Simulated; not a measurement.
# Which axis? Three views of NbPO₅

NbPO₅ in the orthorhombic space group Pna2₁, with a = 11.271 Å, b = 6.685 Å and c = 5.340 Å. This is the relaxed structure, by LDA.

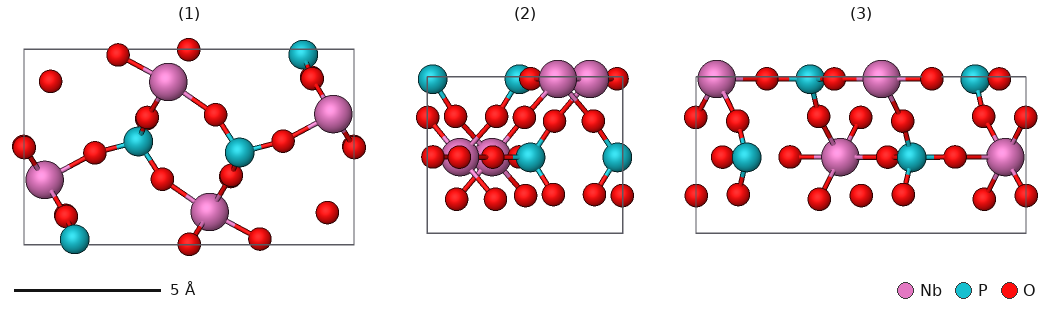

**Panel (1) looks down which axis?** Down c: its outline is spanned by a and b (11.27 by 6.69 Å), which the scale bar confirms.

**Panel (2) looks down which axis?** Down a: its outline is spanned by b and c (6.69 by 5.34 Å), which the scale bar confirms.

**Panel (3) looks down which axis?** Down b: its outline is spanned by a and c (11.27 by 5.34 Å), which the scale bar confirms.

Whether NbPO₅ takes this structure at room conditions isn't tested here.

Measured cost: 4.6 min on 4 threads of Intel Xeon Platinum 8259CL at 2.50GHz (Skylake/Cascade Lake), shared host (cell relaxation, LDA, NbPO5, 28 atoms, k-mesh 3×4×5, cutoff 420 eV).
